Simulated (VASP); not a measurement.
# Infrared lines of BiTeBr

BiTeBr, trigonal, space group P3m1 (No. 156), with a = 4.231 Å and c = 6.321 Å. The modes were computed with LDA in VASP (8 × 8 × 6 k-points), at the computed lattice constants. Each line is drawn with a width of 4 cm⁻¹, chosen for the plot; the lines are those of transverse modes, and the longitudinal ones of polar modes lie higher.

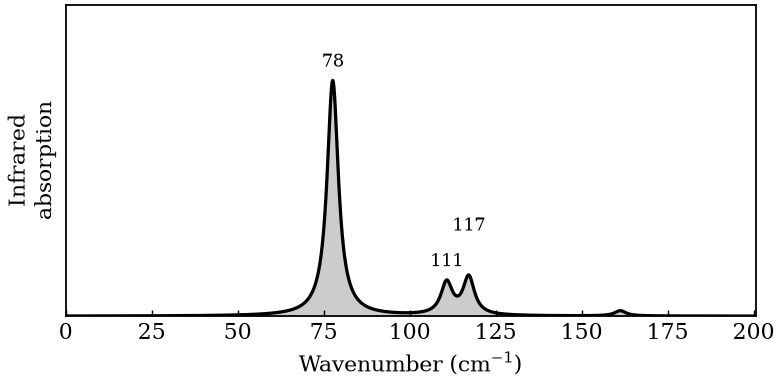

**At which wavenumber is the strongest infrared line?** 77.6 cm⁻¹.

**How many lines does the infrared spectrum show, counting those above 3 % of the strongest?** Three, although there are 6 optical modes at the zone centre.

| frequency (cm⁻¹) | modes | infrared (strongest = 100) |
| --- | --- | --- |
| 77.6 | 2 | 100 |
| 110.8 | 1 | 14 |
| 117.2 | 2 | 16 |
| 161.3 | 1 | 2.2 |

Measured cost: 16 min on 4 MPI ranks of AMD EPYC 7R43 (Zen 3), shared host (VASP, DFPT phonons and dielectric response, LDA, BiTeBr, 3 atoms, k-mesh 8×8×6, cutoff 450 eV).
